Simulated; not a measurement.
**Geometry relaxation of Ti16RuC16O4 (part 1 of 4)**

The run: geometry relaxation of Ti16RuC16O4 (slab, 37 atoms in the cell). Method and program: DFT PBE+D3(BJ), scalar-relativistic, plane waves, PAW, no spin polarisation.

The structure derives from an entry of the Crystallography Open Database. The input holds or restrains some coordinates. Forces given for the steps count only the free coordinates. It belongs to a series of runs on one base structure; here: 1 RuO4 a cell, tilted, over a hollow C-C site. Figures and captions count atoms from 1; the log counts them from 0 in places.

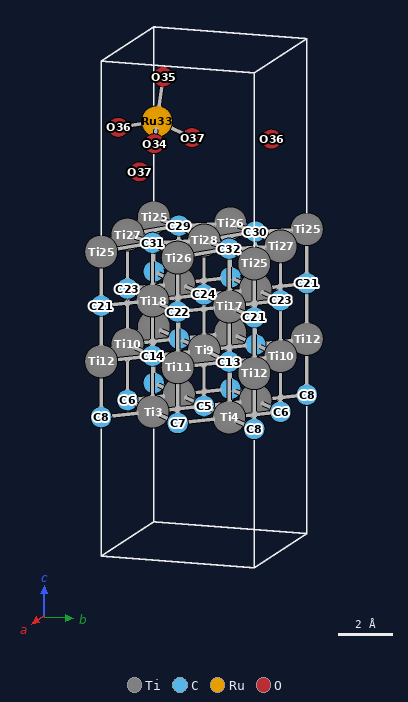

Fig. 1: The starting structure (ball-and-stick view of the cell of the calculation, with the vacuum cut short, seen slightly off an axis; bonded neighbours outside the cell are drawn too; atoms are numbered from 1 in the order of the input). An atom can appear more than once, as a periodic image.

**The input**
```yaml
crystal:
  lattice:
    - [6.0686302234, 0.0, 0.0]
    - [0.0, 6.0686302234, 0.0]
    - [0.0, 0.0, 26.9237543752]
  atoms:
    - { symbol: Ti, position: [0.25, 0.25, 0.2971353804] }
    - { symbol: Ti, position: [0.25, 0.75, 0.2971353804] }
    - { symbol: Ti, position: [0.75, 0.25, 0.2971353804] }
    - { symbol: Ti, position: [0.75, 0.75, 0.2971353804] }
    - { symbol: C, position: [0.5, 0.5, 0.2971353804] }
    - { symbol: C, position: [0.5, 0.0, 0.2971353804] }
    - { symbol: C, position: [0.0, 0.5, 0.2971353804] }
    - { symbol: C, position: [0.0, 0.0, 0.2971353804] }
    - { symbol: Ti, position: [0.5, 0.5, 0.3768265246] }
    - { symbol: Ti, position: [0.5, 0.0, 0.3768265246] }
    - { symbol: Ti, position: [0.0, 0.5, 0.3768265246] }
    - { symbol: Ti, position: [0.0, 0.0, 0.3768265246] }
    - { symbol: C, position: [0.75, 0.75, 0.3768265246] }
    - { symbol: C, position: [0.75, 0.25, 0.3768265246] }
    - { symbol: C, position: [0.25, 0.75, 0.3768265246] }
    - { symbol: C, position: [0.25, 0.25, 0.3768265246] }
    - { symbol: Ti, position: [0.75, 0.75, 0.455730262] }
    - { symbol: Ti, position: [0.75, 0.25, 0.455730262] }
    - { symbol: Ti, position: [0.25, 0.75, 0.455730262] }
    - { symbol: Ti, position: [0.25, 0.25, 0.455730262] }
    - { symbol: C, position: [0.0, 0.0, 0.4563605883] }
    - { symbol: C, position: [0.0, 0.5, 0.4563605883] }
    - { symbol: C, position: [0.5, 0.0, 0.4563605883] }
    - { symbol: C, position: [0.5, 0.5, 0.4563605883] }
    - { symbol: Ti, position: [0.0, 0.0, 0.5335372733] }
    - { symbol: Ti, position: [0.0, 0.5, 0.5335372733] }
    - { symbol: Ti, position: [0.5, 0.0, 0.5335372733] }
    - { symbol: Ti, position: [0.5, 0.5, 0.5335372733] }
    - { symbol: C, position: [0.25, 0.25, 0.5382141737] }
    - { symbol: C, position: [0.25, 0.75, 0.5382141737] }
    - { symbol: C, position: [0.75, 0.25, 0.5382141737] }
    - { symbol: C, position: [0.75, 0.75, 0.5382141737] }
    - { symbol: Ru, position: [0.1872695374, 0.0852135818, 0.6814037135] }
    - { symbol: O, position: [0.447779855, 0.1575460881, 0.6635161636] }
    - { symbol: O, position: [0.1617150567, 0.117236805, 0.7442404181] }
    - { symbol: O, position: [0.1395840841, -0.1839654024, 0.6659935299] }
    - { symbol: O, position: [0.0, 0.25, 0.6518684567] }
basis:
  ecutwfc: 420
kpoints:
  mp_grid: { grid: [3, 3, 1] }
hamiltonian:
  xc: pbe
  dispersion: d3bj
scf:
  occupations: { method: gaussian, width: 0.1 }
output:
  forces: true
  eigenvalues: true
  write_density: true
  write_potential: true
  elf: true
  volumetric_format: npy
relax:
  adjacent_minimum: "off"
  f_tol: 0.04
  max_steps: 100
  constraints: [{ sites: [0, 1, 2, 3, 4, 5, 6, 7, 8, 9, 10, 11, 12, 13, 14, 15] }]
efield:
  axis: 3
  dipole_correction: true
  ramp_width: 0.04
```

Run on 4 threads of AMD EPYC (Zen 5), 32 GiB of memory available, shared host.

Launched with:
```bash
dft run input.yaml --threads 4 --pin off --max-ram 10240MiB --backend cpu --events-out ev --progress --plain --runs-dir out
```

**Output**
```
Engine: dft, x86_64-unknown-linux-gnu
Pseudopotentials: kind: paw
Pseudopotential: Ti, paw, valence charge 12, recommended cutoff 420 eV (normal), Ti.paw
Pseudopotential: C, paw, valence charge 4, recommended cutoff 420 eV (normal), C.paw
Pseudopotential: Ru, paw, valence charge 16, recommended cutoff 420 eV (normal), Ru.paw
Pseudopotential: O, paw, valence charge 6, recommended cutoff 420 eV (normal), O.paw
Functional definition: PBE
  parameter kappa = 0.804
  parameter beta = 0.06672455060314922
  exchange = pbe_x(kappa = kappa, mu = beta*pi^2/3)
  correlation = pbe_c(beta = beta)
Crystal: 37 atoms, lattice volume = 991.555 Å³
Basis set: ecut = 420 eV, 19381 PW (Γ), exchange–correlation on 90×90×360 points (8 copies of the dense FFT grid, shifted against one another)
Bands: 185, of which v1, the nominal top of the filled ones, is band 148 counted from 1 (147 counted from 0)
Symmetry: 1 space group operations
Space group: P1 (ITA 1), of the structure as read, at distance tolerance 1.0e-4 Å
k-points: 5 of 9 (time reversal used)
Non-local potential: Ti, projectors of the file, l = 0: 3, l = 1: 2, l = 2: 3, l = 3: 1
Non-local potential: C, projectors of the file, l = 0: 2, l = 1: 2, l = 2: 1
Non-local potential: Ru, projectors of the file, l = 0: 3, l = 1: 2, l = 2: 2, l = 3: 1
Non-local potential: O, projectors of the file, l = 0: 2, l = 1: 2, l = 2: 1
PAW form: soft (Blöchl's): semilocal exchange-correlation on the pseudo side does not see the compensation charge
PAW one-centre angular grid: Ti, 590 points (default); XC on 64 Gauss nodes
PAW one-centre angular grid: C, 110 points (default); XC on 64 Gauss nodes
PAW one-centre angular grid: Ru, 590 points (default); XC on 64 Gauss nodes
PAW one-centre angular grid: O, 110 points (default); XC on 64 Gauss nodes
Initial density: superposition of atomic densities (neutral atoms: chi_scale 0, normalization atom), corrected by the library's trained network
Initial wavefunctions: pseudopotential atomic-orbital guess
Functional: x = pbe(κ = 0.804, μ = 0.2195149727645171), c = pbe(β = 0.06672455060314922)
SCF iter   1: F=—  HF=-52182.472558 eV  |F-HF|=—  |Δ(HF+E_count)|=         —  Δρ=6.26e-3  dr2=1.14e0  ethr=1.77e-3  p=-0.579 e·Å  D=-1.06e-1 V/Å  ΔV_dip=2.85 eV  dr2_dipole=1.09e-1  V_vac-E_F(+/−)=7.03/4.19 eV  ⟨swp⟩=7.6  Hψ=4070  notcnv=0
efield: sawtooth ramp at fractional position 0.0007 (placed from the atoms, in the widest stretch of the axis that holds none; the zero of the levels goes with the place), width 0.0400; the density the first Hamiltonian is built on has a dipole p = -0.579 e·Å; the dipole correction subtracts the counter field D = -1.06e-1 V/Å, which shifts the + side's vacuum level by +2.85 eV against the − side's; the planar-averaged density in the ramp window peaks in size at 8.8e-5 e/Å³
preconditioner: auto → LDOS  [metal: Δε(μ)=0.087 eV  Ē_g=7.108 eV  σ=0.100 eV  W_gap=0.42  n_scr=174 (ndim 8)  ℏωp=14.9 eV  f_vac=0.553  D(μ)=9.73/eV (n_scr^D=38)  β→1.0]
SCF iter   2: F=—  HF=-52200.969518 eV  |F-HF|=—  |Δ(HF+E_count)|=    1.85e1  Δρ=1.05e-1  dr2=9.73e2  ethr=3.84e-4  p=0.244 e·Å  D=4.45e-2 V/Å  ΔV_dip=-1.20 eV  dr2_dipole=4.64e2  V_vac-E_F(+/−)=3.91/5.11 eV  ⟨swp⟩=4.2  Hψ=2299  notcnv=0  defer=145  recentre
SCF iter   3: F=—  HF=-52182.447959 eV  |F-HF|=—  |Δ(HF+E_count)|=    1.85e1  Δρ=5.24e-3  dr2=9.29e-1  ethr=3.84e-4  p=-0.581 e·Å  D=-1.06e-1 V/Å  ΔV_dip=2.85 eV  dr2_dipole=1.26e-1  V_vac-E_F(+/−)=7.03/4.18 eV  ⟨swp⟩=4.0  Hψ=2190  notcnv=0  defer=64
SCF iter   4: F=—  HF=-52182.392458 eV  |F-HF|=—  |Δ(HF+E_count)|=   5.55e-2  Δρ=5.23e-3  dr2=8.08e-1  ethr=3.14e-4  p=-0.527 e·Å  D=-9.61e-2 V/Å  ΔV_dip=2.59 eV  dr2_dipole=8.42e-2  V_vac-E_F(+/−)=6.76/4.18 eV  ⟨swp⟩=1.4  Hψ=1069  notcnv=0  defer=84
SCF iter   5: F=—  HF=-52182.341173 eV  |F-HF|=—  |Δ(HF+E_count)|=   5.13e-2  Δρ=4.38e-3  dr2=6.69e-1  ethr=2.73e-4  p=-0.508 e·Å  D=-9.27e-2 V/Å  ΔV_dip=2.50 eV  dr2_dipole=1.14e-1  V_vac-E_F(+/−)=6.67/4.17 eV  ⟨swp⟩=1.0  Hψ=1065  notcnv=0  defer=74
SCF iter   6: F=—  HF=-52182.243835 eV  |F-HF|=—  |Δ(HF+E_count)|=   9.73e-2  Δρ=2.16e-3  dr2=2.72e-1  ethr=2.26e-4  p=-0.440 e·Å  D=-8.03e-2 V/Å  ΔV_dip=2.16 eV  dr2_dipole=8.05e-2  V_vac-E_F(+/−)=6.31/4.15 eV  ⟨swp⟩=2.0  Hψ=1085  notcnv=0  defer=74
SCF iter   7: F=—  HF=-52182.253249 eV  |F-HF|=—  |Δ(HF+E_count)|=   9.41e-3  Δρ=9.69e-3  dr2=7.19e0  ethr=9.19e-5  p=-0.347 e·Å  D=-6.34e-2 V/Å  ΔV_dip=1.71 eV  dr2_dipole=3.62e0  V_vac-E_F(+/−)=5.91/4.21 eV  ⟨swp⟩=2.2  Hψ=1406  notcnv=0  defer=105  recentre
SCF iter   8: F=—  HF=-52182.248472 eV  |F-HF|=—  |Δ(HF+E_count)|=   4.78e-3  Δρ=9.26e-3  dr2=6.57e0  ethr=9.19e-5  p=-0.344 e·Å  D=-6.28e-2 V/Å  ΔV_dip=1.69 eV  dr2_dipole=3.32e0  V_vac-E_F(+/−)=5.90/4.21 eV  ⟨swp⟩=1.0  Hψ=782  notcnv=0  defer=105
SCF iter   9: F=—  HF=-52182.197852 eV  |F-HF|=—  |Δ(HF+E_count)|=   5.06e-2  Δρ=2.10e-3  dr2=1.98e-1  ethr=9.19e-5  p=-0.389 e·Å  D=-7.10e-2 V/Å  ΔV_dip=1.91 eV  dr2_dipole=9.15e-2  V_vac-E_F(+/−)=6.02/4.11 eV  ⟨swp⟩=2.0  Hψ=797  notcnv=0  defer=105
SCF iter  10: F=—  HF=-52182.191139 eV  |F-HF|=—  |Δ(HF+E_count)|=   6.71e-3  Δρ=8.27e-4  dr2=4.50e-2  ethr=6.68e-5  p=-0.385 e·Å  D=-7.02e-2 V/Å  ΔV_dip=1.89 eV  dr2_dipole=2.07e-2  V_vac-E_F(+/−)=6.00/4.11 eV  ⟨swp⟩=1.2  Hψ=1067  notcnv=0  defer=91
SCF iter  11: F=—  HF=-52182.190113 eV  |F-HF|=—  |Δ(HF+E_count)|=   1.03e-3  Δρ=1.31e-4  dr2=8.50e-4  ethr=1.52e-5  p=-0.381 e·Å  D=-6.94e-2 V/Å  ΔV_dip=1.87 eV  dr2_dipole=1.75e-4  V_vac-E_F(+/−)=5.98/4.11 eV  ⟨swp⟩=1.4  Hψ=789  notcnv=0  defer=91
SCF iter  12: F=—  HF=-52182.190214 eV  |F-HF|=—  |Δ(HF+E_count)|=   1.01e-4  Δρ=3.96e-4  dr2=1.35e-2  ethr=2.87e-7  p=-0.379 e·Å  D=-6.91e-2 V/Å  ΔV_dip=1.86 eV  dr2_dipole=7.16e-3  V_vac-E_F(+/−)=5.98/4.12 eV  ⟨swp⟩=2.2  Hψ=1183  notcnv=0  defer=90
SCF iter  13: F=—  HF=-52182.190079 eV  |F-HF|=—  |Δ(HF+E_count)|=   1.34e-4  Δρ=2.17e-4  dr2=4.02e-3  ethr=2.87e-7  p=-0.380 e·Å  D=-6.93e-2 V/Å  ΔV_dip=1.87 eV  dr2_dipole=2.04e-3  V_vac-E_F(+/−)=5.98/4.11 eV  ⟨swp⟩=1.0  Hψ=787  notcnv=0  defer=90
SCF iter  14: F=—  HF=-52182.190018 eV  |F-HF|=—  |Δ(HF+E_count)|=   6.11e-5  Δρ=3.74e-5  dr2=1.15e-4  ethr=2.87e-7  p=-0.381 e·Å  D=-6.95e-2 V/Å  ΔV_dip=1.87 eV  dr2_dipole=5.02e-5  V_vac-E_F(+/−)=5.98/4.11 eV  ⟨swp⟩=1.0  Hψ=787  notcnv=0  defer=90
SCF iter  15: F=-52182.190018 eV  HF=-52182.190019 eV  |F-HF|=1.04e-6  |Δ(HF+E_count)|=   7.03e-7  Δρ=7.83e-6  dr2=1.98e-6  ethr=1.35e-8  p=-0.381 e·Å  D=-6.95e-2 V/Å  ΔV_dip=1.87 eV  dr2_dipole=7.62e-7  V_vac-E_F(+/−)=5.98/4.11 eV  ⟨swp⟩=24.0  Hψ=9894  notcnv=0
SCF 1 converged in 15 iterations: F = -52182.190018 eV  dr2 = 1.98e-6
  greatest PAW one-centre occupation: 0.999 electrons in one spin orbital (limit 2), on the Ti atom at site 16 (counted from 0), in its partial waves of l = 0
relax step   1: F+E_penalty+E_count = -52182.19001798 eV  Δ(F+E_penalty+E_count) = +0.000e0 eV  max|allowed force component| = 5.334e-1 eV/Å  Δτ_max = 0.0000 Å  (15 SCF iters, dr2 threshold 4.00e-5 eV, accepted)
Initial density: handed on by an earlier stage of this run
Initial wavefunctions: those handed on with the density
iter 1 solved again at ethr=1.59e-4 eV; its pass at ethr=3.10e-3 eV (dr2=4.71e-1 eV) is discarded
SCF iter   1: F=—  HF=-52182.363700 eV  |F-HF|=—  |Δ(HF+E_count)|=         —  Δρ=7.76e-3  dr2=4.72e-1  ethr=1.59e-4  p=-0.381 e·Å  D=-6.95e-2 V/Å  ΔV_dip=1.87 eV  dr2_dipole=2.52e-2  V_vac-E_F(+/−)=5.98/4.10 eV  ⟨swp⟩=2.0  Hψ=3373  notcnv=0  defer=33
efield: sawtooth ramp at fractional position 0.0007 (handed on by an earlier solve), width 0.0400; the density the first Hamiltonian is built on has a dipole p = -0.381 e·Å; the dipole correction subtracts the counter field D = -6.95e-2 V/Å, which shifts the + side's vacuum level by +1.87 eV against the − side's; the planar-averaged density in the ramp window peaks in size at 6.7e-6 e/Å³
preconditioner: auto → LDOS  [metal: Δε(μ)=0.052 eV  Ē_g=7.194 eV  σ=0.100 eV  W_gap=0.27  n_scr=174 (ndim 8)  ℏωp=14.9 eV  f_vac=0.554  D(μ)=15.76/eV (n_scr^D=86)  β→1.0]
SCF iter   2: F=—  HF=-52182.302181 eV  |F-HF|=—  |Δ(HF+E_count)|=   6.15e-2  Δρ=4.16e-3  dr2=1.32e-1  ethr=1.59e-4  p=-0.367 e·Å  D=-6.71e-2 V/Å  ΔV_dip=1.81 eV  dr2_dipole=3.16e-6  V_vac-E_F(+/−)=5.91/4.10 eV  ⟨swp⟩=3.0  Hψ=1740  notcnv=0  defer=33
SCF iter   3: F=—  HF=-52182.262523 eV  |F-HF|=—  |Δ(HF+E_count)|=   3.97e-2  Δρ=1.25e-3  dr2=1.76e-2  ethr=4.44e-5  p=-0.369 e·Å  D=-6.73e-2 V/Å  ΔV_dip=1.81 eV  dr2_dipole=1.96e-4  V_vac-E_F(+/−)=5.92/4.10 eV  ⟨swp⟩=3.0  Hψ=1620  notcnv=0  defer=33
SCF iter   4: F=—  HF=-52182.259911 eV  |F-HF|=—  |Δ(HF+E_count)|=   2.61e-3  Δρ=5.92e-4  dr2=4.07e-3  ethr=5.95e-6  p=-0.372 e·Å  D=-6.79e-2 V/Å  ΔV_dip=1.83 eV  dr2_dipole=2.91e-5  V_vac-E_F(+/−)=5.93/4.10 eV  ⟨swp⟩=3.0  Hψ=1680  notcnv=0  defer=39
SCF iter   5: F=—  HF=-52182.259980 eV  |F-HF|=—  |Δ(HF+E_count)|=   6.88e-5  Δρ=4.03e-4  dr2=1.89e-3  ethr=1.38e-6  p=-0.372 e·Å  D=-6.79e-2 V/Å  ΔV_dip=1.83 eV  dr2_dipole=2.76e-5  V_vac-E_F(+/−)=5.93/4.10 eV  ⟨swp⟩=2.8  Hψ=1205  notcnv=0  defer=39
SCF iter   6: F=—  HF=-52182.260194 eV  |F-HF|=—  |Δ(HF+E_count)|=   2.13e-4  Δρ=2.57e-4  dr2=7.50e-4  ethr=6.38e-7  p=-0.372 e·Å  D=-6.79e-2 V/Å  ΔV_dip=1.83 eV  dr2_dipole=1.00e-5  V_vac-E_F(+/−)=5.93/4.10 eV  ⟨swp⟩=2.0  Hψ=1118  notcnv=0  defer=39
SCF iter   7: F=—  HF=-52182.260470 eV  |F-HF|=—  |Δ(HF+E_count)|=   2.77e-4  Δρ=9.25e-5  dr2=1.08e-4  ethr=2.54e-7  p=-0.373 e·Å  D=-6.81e-2 V/Å  ΔV_dip=1.83 eV  dr2_dipole=3.78e-6  V_vac-E_F(+/−)=5.94/4.10 eV  ⟨swp⟩=2.0  Hψ=1152  notcnv=0  defer=39
SCF iter   8: F=-52182.260565 eV  HF=-52182.260549 eV  |F-HF|=1.63e-5  |Δ(HF+E_count)|=   7.85e-5  Δρ=3.36e-5  dr2=1.59e-5  ethr=6.01e-9  p=-0.373 e·Å  D=-6.81e-2 V/Å  ΔV_dip=1.83 eV  dr2_dipole=1.40e-6  V_vac-E_F(+/−)=5.94/4.10 eV  ⟨swp⟩=23.6  Hψ=10382  notcnv=0
SCF 2 converged in 8 iterations: F = -52182.260565 eV  dr2 = 1.59e-5
[... from here on the iterations of each SCF are left out, up to the last one ...]
relax step   2: F+E_penalty+E_count = -52182.26056521 eV  Δ(F+E_penalty+E_count) = -7.055e-2 eV  max|allowed force component| = 2.170e-1 eV/Å  Δτ_max = 0.1933 Å  (8 SCF iters, dr2 threshold 1.78e-5 eV, accepted)
[... from here on the SCF iterations and repeated set-up lines of each step are left out, up to the last step ...]
SCF 3 converged in 9 iterations: F = -52182.321007 eV  dr2 = 2.19e-6
relax step   3: F+E_penalty+E_count = -52182.32100699 eV  Δ(F+E_penalty+E_count) = -6.044e-2 eV  max|allowed force component| = 2.027e-1 eV/Å  Δτ_max = 0.1950 Å  (9 SCF iters, dr2 threshold 2.94e-6 eV, accepted)
SCF 4 converged in 9 iterations: F = -52182.389906 eV  dr2 = 3.14e-6
relax step   4: F+E_penalty+E_count = -52182.38990633 eV  Δ(F+E_penalty+E_count) = -6.890e-2 eV  max|allowed force component| = 2.680e-1 eV/Å  Δτ_max = 0.1950 Å  (9 SCF iters, dr2 threshold 6.80e-6 eV, accepted)
SCF 5 converged in 8 iterations: F = -52182.477230 eV  dr2 = 2.33e-5
relax step   5: F+E_penalty+E_count = -52182.47723044 eV  Δ(F+E_penalty+E_count) = -8.732e-2 eV  max|allowed force component| = 2.500e-1 eV/Å  Δτ_max = 0.1928 Å  (8 SCF iters, dr2 threshold 6.26e-5 eV, accepted)
SCF 6 converged in 9 iterations: F = -52182.594041 eV  dr2 = 6.59e-6
relax step   6: F+E_penalty+E_count = -52182.59404132 eV  Δ(F+E_penalty+E_count) = -1.168e-1 eV  max|allowed force component| = 3.530e-1 eV/Å  Δτ_max = 0.1949 Å  (9 SCF iters, dr2 threshold 5.44e-5 eV, accepted)
SCF 7 converged in 9 iterations: F = -52182.745695 eV  dr2 = 1.36e-5
relax step   7: F+E_penalty+E_count = -52182.74569537 eV  Δ(F+E_penalty+E_count) = -1.517e-1 eV  max|allowed force component| = 5.334e-1 eV/Å  Δτ_max = 0.1949 Å  (9 SCF iters, dr2 threshold 1.00e-4 eV, accepted)
SCF 8 converged in 8 iterations: F = -52182.897325 eV  dr2 = 4.02e-5
relax step   8: F+E_penalty+E_count = -52182.89732547 eV  Δ(F+E_penalty+E_count) = -1.516e-1 eV  max|allowed force component| = 5.320e-1 eV/Å  Δτ_max = 0.1948 Å  (8 SCF iters, dr2 threshold 1.00e-4 eV, accepted)
SCF 9 converged in 8 iterations: F = -52183.035927 eV  dr2 = 2.30e-5
relax step   9: F+E_penalty+E_count = -52183.03592657 eV  Δ(F+E_penalty+E_count) = -1.386e-1 eV  max|allowed force component| = 5.217e-1 eV/Å  Δτ_max = 0.1918 Å  (8 SCF iters, dr2 threshold 1.00e-4 eV, accepted)
SCF 10 converged in 7 iterations: F = -52183.180457 eV  dr2 = 2.28e-5
relax step  10: F+E_penalty+E_count = -52183.18045654 eV  Δ(F+E_penalty+E_count) = -1.445e-1 eV  max|allowed force component| = 6.509e-1 eV/Å  Δτ_max = 0.1949 Å  (7 SCF iters, dr2 threshold 1.00e-4 eV, accepted)
SCF 11 converged in 7 iterations: F = -52183.240303 eV  dr2 = 3.77e-6
```

The PBE+D3(BJ) relaxation behind this (37 atoms in its input) took 5 min of wall time on 4 threads of AMD EPYC 9R45 (Zen 5). The machine was shared, and the program was a development build.
